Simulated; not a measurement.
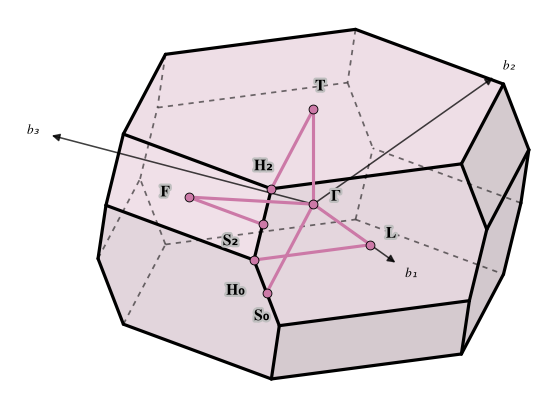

For CaMg, the input geometry of an electronic-structure calculation (not necessarily at equilibrium): the first Brillouin zone and its special points. All values are computed from the atomic coordinates in the standard setting (tolerance 0.002 Å).

Space group R-3m (No. 166, hexagonal axes); a = 3.657 Å, b = 3.657 Å, c = 16.959 Å, α = 90.00°, β = 90.00°, γ = 120.00°.

Labels and path follow the convention of Hinuma et al. (2017), as computed by seekpath; the arrows show the directions of the reciprocal primitive vectors b₁, b₂, b₃, in which coordinates are given; lengths include the factor 2π.

List the special points with their coordinates and distances from Γ.

| point | k₁ | k₂ | k₃ | length of k (1/Å) |
| --- | --- | --- | --- | --- |
| Γ | 0 | 0 | 0 | 0.000 |
| T | 1/2 | 1/2 | 1/2 | 0.556 |
| L | 1/2 | 0 | 0 | 1.009 |
| F | 1/2 | 0 | 1/2 | 1.059 |
| S₀ | 0.345 | −0.345 | 0 | 1.185 |
| S₂ | 0.655 | 0 | 0.345 | 1.185 |
| H₀ | 1/2 | −0.190 | 0.190 | 1.202 |
| H₂ | 0.810 | 0.190 | 1/2 | 1.202 |

What is the zone's volume?

(2π)³ over the primitive cell's volume of 65.49 Å³: 3.79 Å⁻³.

Run time: the PBE single point behind this (2 atoms in its input) took 14 s of wall time on one thread (processor not recorded). The program was a development build.
